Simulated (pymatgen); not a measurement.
# Powder pattern of Co₂Ge

Co₂Ge (space group Pnma, No. 62), a = 4.988 Å, b = 3.816 Å and c = 7.144 Å (computed by DFT). The X-ray powder pattern was calculated from the crystal structure from 5° to 60° for Cu Kα₁ radiation (1.5406 Å) (kinematic theory, neutral, spherical atoms, the atoms at rest). Lines under 1 % of the strongest are left out. Each line is drawn as a peak 0.14° wide.

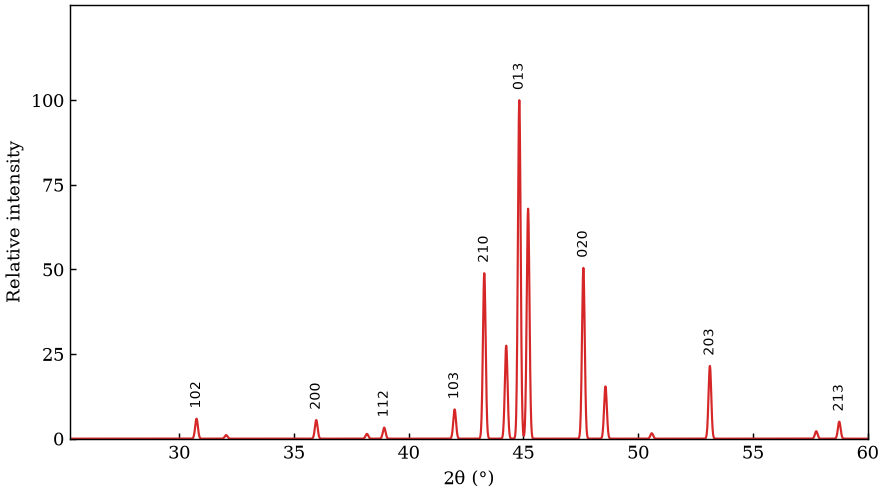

The strongest line is (013) at 2θ = 44.82°, which by Bragg's law belongs to a spacing of 2.020 Å. The next strongest, (211) at 45.21°, reaches 68 % of it. Towards low angles the pattern ends with (102) at 30.76°, from planes 2.904 Å apart.

Measured cost: 7.7 s on 1 thread of Arm Neoverse N1, shared host (pymatgen, X-ray powder pattern, Co2Ge).
